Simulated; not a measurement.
# Cu¹⁶⁺ in [Ne] 3s2 3p1: an all-electron calculation

Aim: the levels, the sizes of the orbitals and the parts of the energy of the copper ion Cu16+.

The numbers are computed with a radial shooting solver on a logarithmic mesh, Libxc functionals (Dirac Kohn-Sham, LDA (Slater exchange, Perdew-Wang correlation), spin-unpolarised, spherical densities, finite nucleus; open shells fill j = l - 1/2 first), except any that are marked as measured or tabulated.

## 1. The system

| Item | Value |
| --- | --- |
| element | copper (Z = 29) |
| charge | +16 |
| electrons | 13 |
| configuration | [Ne] 3s2 3p1 |
| nuclear rms radius | 3.8823 fm |

In the logs a row gives level, spin channel, occupation and eigenvalue; Etot, Ekin, Encl (electron-nucleus), Eh (Hartree) and Exc are energies, all in hartree; err is the last residual, it the number of iterations.

## 2. The run

Settings of this run:

```text
Z 29
configuration [Ne] 3s2 3p1
relativity Dirac
functional lda,pw
spin unpolarised
j_filling energy
nucleus finite rms 3.8823 fm
c 137.035999084
```

Output:

```text
1s1/2   1   2.0000        -346.03122065
2s1/2   1   2.0000         -59.67347652
2p1/2   1   2.0000         -55.06241940
2p3/2   1   4.0000         -54.29269954
3s1/2   1   2.0000         -21.20783226
3p1/2   1   1.0000         -19.72989954
3p3/2   1   0.0000         -19.56682051
Etot -1522.9785257151148
Ekin 1551.7571319641415
Encl -3365.0042698629877
Eh 337.55595943360447
Exc -47.28734724987315
err 5.024573129658103e-09
it 13
```

## 3. Radial structure

Radial moments (bohr):

| level | occupation | energy (eV) | <r> | outermost maximum (interpolated) | 90 % within | nodes |
| --- | --- | --- | --- | --- | --- | --- |
| 1s1/2 | 2 | -9416.0 | 0.05220 | 0.0342 | 0.0932 | 0 |
| 2s1/2 | 2 | -1623.8 | 0.2327 | 0.196 | 0.359 | 1 |
| 2p1/2 | 2 | -1498.3 | 0.2015 | 0.155 | 0.329 | 0 |
| 2p3/2 | 4 | -1477.4 | 0.2047 | 0.158 | 0.333 | 0 |
| 3s1/2 | 2 | -577.09 | 0.5962 | 0.557 | 0.866 | 2 |
| 3p1/2 | 1 | -536.88 | 0.5833 | 0.539 | 0.864 | 1 |
| 3p3/2 | 0 | -532.44 | 0.5883 | 0.545 | 0.871 | 1 |

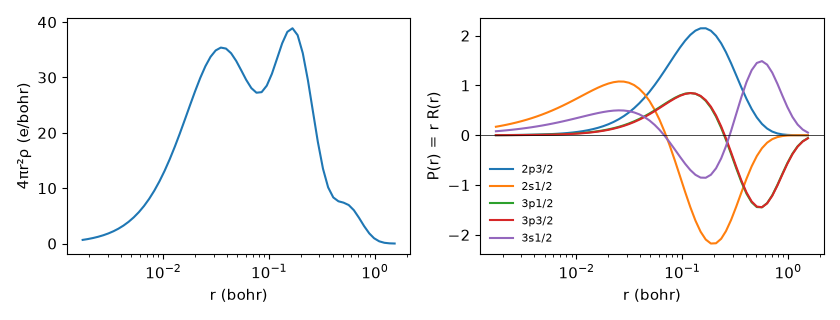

Radial density (left) and radial functions of outer levels (right).

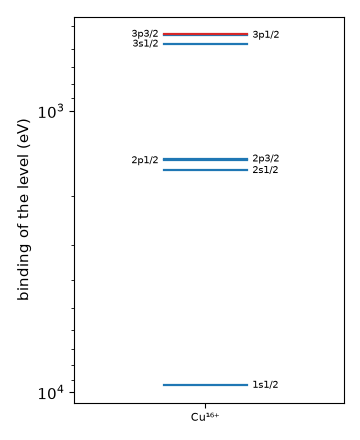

Level scheme on a logarithmic scale; filled levels blue, empty ones red.

Radial Coulomb (F) and exchange (G) integrals, eV:

| integral | shells | value |
| --- | --- | --- |
| F0 | 3p1/2, 3p1/2 | 41.936 |
| F2 | 3p1/2, 3p1/2 | 21.200 |
| F0 | 3p1/2, 3s1/2 | 41.389 |
| G1 | 3p1/2, 3s1/2 | 27.040 |
| F0 | 3p1/2, 2p3/2 | 55.658 |
| F2 | 3p1/2, 2p3/2 | 13.550 |
| G0 | 3p1/2, 2p3/2 | 5.251 |
| G2 | 3p1/2, 2p3/2 | 5.823 |
| F0 | 3p1/2, 2p1/2 | 55.813 |
| F2 | 3p1/2, 2p1/2 | 13.446 |

X-ray form factor f at sin θ/λ (1/Å): 0.05: 12.97, 0.15: 12.73, 0.25: 12.29, 0.4: 11.35, 0.6: 9.88, 1: 7.38, 1.5: 5.36.

## 4. Summary of results

```
                        quantity                    value
                    total energy      -1522.97853 hartree
exchange-correlation share of it                   3.10 %
                            −T/E                   1.0189
          highest occupied level        3p1/2, -536.88 eV
    most extended occupied level  3s1/2, <r> = 0.596 bohr
 radius at density 0.001 e/bohr³                1.43 bohr
    maxima of the radial density                        2
         ionisation energy, NIST       553 (semi-emp.) eV
```

**Reading.** 3 principal shells are occupied and 2 maxima appear in the radial density; where shells overlap, one shows as a shoulder or not at all. Relativity lifts −T/E to 1.019. The top level binds by 536.88 eV, 97 % of the NIST ionisation energy of 553 eV. Spin polarisation and multiplet splitting are left out.

Time and hardware: the run behind this took 0.07 s of wall time on one thread (processor not recorded).
